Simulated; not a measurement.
**Single-point calculation, with input and output: SrTiO3**

SrTiO3 (5 atoms in the cell), computed with DFT PBE, scalar-relativistic, plane waves, PAW, no spin polarisation.

The structure derives from a Materials Project entry. It belongs to a series of runs on one base structure; here: band edges sought over the zone. Figures and captions count atoms from 1; the log counts them from 0 in places.

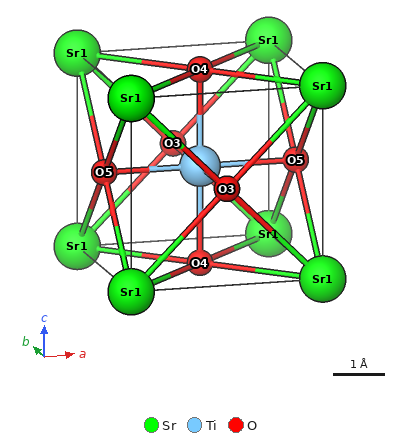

*The structure as given in the input (ball-and-stick view of the cell of the calculation, seen slightly off an axis; atoms are numbered from 1 in the order of the input).*

## Input
```yaml
crystal:
  lattice:
    - [3.9364351278, 0.0, 0.0]
    - [0.0, 3.9364351278, 0.0]
    - [0.0, 0.0, 3.9364351278]
  atoms:
    - { symbol: Sr, position: [0.0, 0.0, 0.0] }
    - { symbol: Ti, position: [0.5, 0.5, 0.5] }
    - { symbol: O, position: [0.5, 0.0, 0.5] }
    - { symbol: O, position: [0.5, 0.5, 0.0] }
    - { symbol: O, position: [0.0, 0.5, 0.5] }
basis:
  ecutwfc: 420
  xc_grid: 2
kpoints:
  mp_grid: { grid: [6, 6, 6] }
  band_path: { path: [VBM, CBM], npoints: 2 }
hamiltonian:
  xc: pbe
scf:
  occupations: { method: gaussian, width: 0.02 }
output:
  forces: true
  stress: true
  eigenvalues: true
```

Run on 8 threads of Arm Neoverse V1, 24 GiB of memory available, shared host.

Run as:
```bash
dft run input.yaml --threads 8 --pin off --max-ram 16384MiB --backend cpu --events-out ev --progress --plain --runs-dir out
```

## What the program printed
```
Engine: dft, aarch64-unknown-linux-gnu
Pseudopotentials: kind: paw
Pseudopotential: Sr, paw, valence charge 10, recommended cutoff 420 eV (normal), Sr.paw
Pseudopotential: Ti, paw, valence charge 12, recommended cutoff 420 eV (normal), Ti.paw
Pseudopotential: O, paw, valence charge 6, recommended cutoff 420 eV (normal), O.paw
Functional definition: PBE
  parameter kappa = 0.804
  parameter beta = 0.06672455060314922
  exchange = pbe_x(kappa = kappa, mu = beta*pi^2/3)
  correlation = pbe_c(beta = beta)
Crystal: 5 atoms, lattice volume = 60.997 Å³
Basis set: ecut = 420 eV, 1213 PW (Γ), exchange–correlation on 54×54×54 points (8 copies of the dense FFT grid, shifted against one another)
Bands: 25, of which v1, the nominal top of the filled ones, is band 20 counted from 1 (19 counted from 0)
Symmetry: 48 space group operations
Space group: Pm-3m (ITA 221), of the structure as read, at distance tolerance 3.9e-5 Å
k-points: 20 of 216
Non-local potential: Sr, projectors of the file, l = 0: 3, l = 1: 2, l = 2: 2
Non-local potential: Ti, projectors of the file, l = 0: 3, l = 1: 2, l = 2: 3, l = 3: 1
Non-local potential: O, projectors of the file, l = 0: 2, l = 1: 2, l = 2: 1
PAW form: soft (Blöchl's): semilocal exchange-correlation on the pseudo side does not see the compensation charge
PAW one-centre angular grid: Sr, 110 points (default); XC on 64 Gauss nodes
PAW one-centre angular grid: Ti, 590 points (default); XC on 64 Gauss nodes
PAW one-centre angular grid: O, 110 points (default); XC on 64 Gauss nodes
Initial density: superposition of atomic densities (neutral atoms: chi_scale 0, normalization atom), corrected by the library's trained network
Initial wavefunctions: pseudopotential atomic-orbital guess
Functional: x = pbe(κ = 0.804, μ = 0.2195149727645171), c = pbe(β = 0.06672455060314922)
SCF iter   1: F=—  HF=-7754.485173 eV  |F-HF|=—  |Δ(HF+E_count)|=         —  Δρ=1.95e-3  dr2=1.39e-3  ethr=1.77e-3  ⟨swp⟩=7.5  Hψ=2682  notcnv=0
preconditioner: auto → Resta (q_TF=auto, 2.543 Å⁻¹)  ε∞=5.6  [insulator: Δε(μ)=1.822 eV  Ē_g=12.079 eV  σ=0.020 eV  W_gap=1.00  n_scr=18 (ndim 8)  ℏωp=26.0 eV  f_vac=0.000  D(μ)=0.00/eV (n_scr^D=0)  ε∞_Penn≈5.6]
SCF iter   2: F=—  HF=-7754.487561 eV  |F-HF|=—  |Δ(HF+E_count)|=   2.39e-3  Δρ=8.84e-4  dr2=2.16e-4  ethr=3.47e-6  ⟨swp⟩=3.1  Hψ=1096  notcnv=0  defer=9
SCF iter   3: F=—  HF=-7754.487687 eV  |F-HF|=—  |Δ(HF+E_count)|=   1.26e-4  Δρ=2.06e-4  dr2=1.81e-5  ethr=5.40e-7  ⟨swp⟩=2.5  Hψ=720  notcnv=0  defer=12
SCF iter   4: F=—  HF=-7754.487047 eV  |F-HF|=—  |Δ(HF+E_count)|=   6.40e-4  Δρ=6.30e-5  dr2=3.09e-6  ethr=4.54e-8  ⟨swp⟩=2.0  Hψ=862  notcnv=0  defer=11
SCF iter   5: F=—  HF=-7754.487047 eV  |F-HF|=—  |Δ(HF+E_count)|=   2.36e-7  Δρ=2.28e-5  dr2=4.81e-7  ethr=7.72e-9  ⟨swp⟩=1.9  Hψ=511  notcnv=0  defer=11
SCF iter   6: F=-7754.487047 eV  HF=-7754.487047 eV  |F-HF|=2.73e-8  |Δ(HF+E_count)|=   5.07e-8  Δρ=5.02e-6  dr2=3.55e-8  ethr=2.50e-10  ⟨swp⟩=8.8  Hψ=2301  notcnv=0
SCF 1 converged in 6 iterations: F = -7754.487047 eV  dr2 = 3.55e-8
  greatest PAW one-centre occupation: 0.999 electrons in one spin orbital (limit 2), on the Ti atom at site 1 (counted from 0), in its partial waves of l = 0
NSCF: frozen V_eff on 20 k-points
NSCF: frozen V_eff on 20 k-points
NSCF: frozen V_eff on 20 k-points
NSCF: frozen V_eff on 20 k-points
NSCF: frozen V_eff on 4 k-points
NSCF: frozen V_eff on 6 k-points
NSCF: frozen V_eff on 6 k-points
NSCF: frozen V_eff on 6 k-points
NSCF: frozen V_eff on 6 k-points
NSCF: frozen V_eff on 3 k-points
NSCF: frozen V_eff on 3 k-points
SCF converged after 6 iterations
Free energy (F): -7754.487047 eV
Harris-Foulkes:  -7754.487047 eV  (|F-HF|=2.73e-8)
Internal energy: -7754.487047 eV  (E = F + TS)
E sigma→0 (E₀):  -7754.487047 eV
Fermi energy:    10.579529 eV
--- Per-component energies (eV) ---
  E_band       = -218.273122
  E_kinetic    = 1045.747396
  E_local      = -2414.611594  (includes V_loc(G=0)·N_el)
  E_nonlocal   = 347.836593
  E_hartree    = 844.077960
  E_xc         = -495.949362
  E_vxc        = -571.535673  (∫ρ·V_xc dr)
  E_paw        = -4213.382300  (= ΣΔE_a)
  E_vpaw       = -313.869065  (= ΣTr[D̂ρ^β])
  E_aug_tail   = 0.007474  (compensation charges beyond the density's cutoff)
  E_ewald      = -2868.213214
  E_smearing   = -0.000000  (= −TS)
  E_closure    = 0.000000  (closes the sum)
  Σ components = -7754.487047   (vs F -7754.487047, Δ=0.00e0)
--- Forces (eV/Å), atoms counted from 1 ---
  atom   1  Sr    -0.00000000    -0.00000000     0.00000000
  atom   2  Ti     0.00000000     0.00000000     0.00000000
  atom   3  O      0.00000000    -0.00000000     0.00000000
  atom   4  O      0.00000000     0.00000000     0.00000000
  atom   5  O      0.00000000     0.00000000     0.00000000
  max |Σ_I F_I| component: 1.02e-28 eV/Å
--- Stress (GPa, compression-positive) ---
        0.005316       0.000000       0.000000
        0.000000       0.005316       0.000000
        0.000000       0.000000       0.005316
  P = ⅓ Tr σ = 0.0053 GPa (0.053 kbar)
--- Band table (eV; the first three rows and the last of 20) ---
  k-point 0: bands = ["-46.8352", "-23.1296", "-23.0802", "-23.0802", "-23.0802", "-7.6714", "-6.7086", "-6.7086", "-5.1171", "-5.1171", "-5.1171", "6.8672", "6.8672", "6.8672", "8.5274", "8.5274", "8.5274", "9.3006", "9.3006", "9.3006", "11.4998", "11.4998", "11.4998", "13.8358", "13.8358"]
  k-point 1: bands = ["-46.8349", "-23.1636", "-23.0796", "-23.0796", "-23.0566", "-7.6860", "-6.7072", "-6.6995", "-5.1064", "-5.1064", "-4.9526", "6.5275", "6.8554", "6.8554", "8.2009", "8.2009", "8.3103", "8.5658", "9.1569", "9.1569", "11.5372", "12.0485", "12.0485", "13.8392", "14.5572"]
  k-point 2: bands = ["-46.8343", "-23.2097", "-23.0782", "-23.0782", "-23.0312", "-7.7965", "-6.6813", "-6.5480", "-5.0848", "-5.0848", "-4.6825", "5.8048", "6.8511", "6.8511", "7.5894", "7.6389", "7.6389", "7.9298", "8.9964", "8.9964", "11.6145", "12.9391", "12.9391", "13.8441", "15.5602"]
  k-point 19: bands = ["-46.8319", "-23.1375", "-23.1375", "-23.1375", "-23.0753", "-6.3862", "-6.3862", "-6.3862", "-5.3591", "-5.3591", "-5.3591", "5.0879", "5.5857", "5.5857", "6.0056", "6.0056", "6.0056", "9.6592", "9.6592", "9.6592", "13.9958", "13.9958", "13.9958", "16.5426", "16.5426"]
```

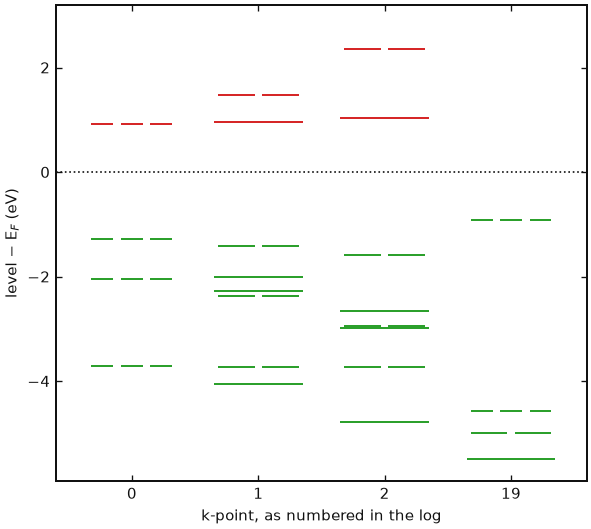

*Kohn–Sham levels near the Fermi level (dotted) at the few k-points that the log prints; levels within 0.02 eV of each other stand side by side.*

Among these points the highest filled and lowest empty levels are 1.84 eV apart, which is the gap on the mesh.

## Results in brief

| quantity | value |
| --- | --- |
| outcome | converged |
| space group (tolerance 0.01 Å) | Pm-3m (221) |
| electrons treated | 40 |
| free energy | −7754.4870 eV |
| Fermi energy | 10.580 eV |
| gap on the k-point mesh | 1.84 eV |
| gap on the band path | 1.84 eV |
| pressure | 0.01 GPa |
| largest force (length of the vector) | under 0.001 eV/Å |
| wall time | 2 s (CPU time 8.5 s) |
| peak memory | 0.39 GiB |
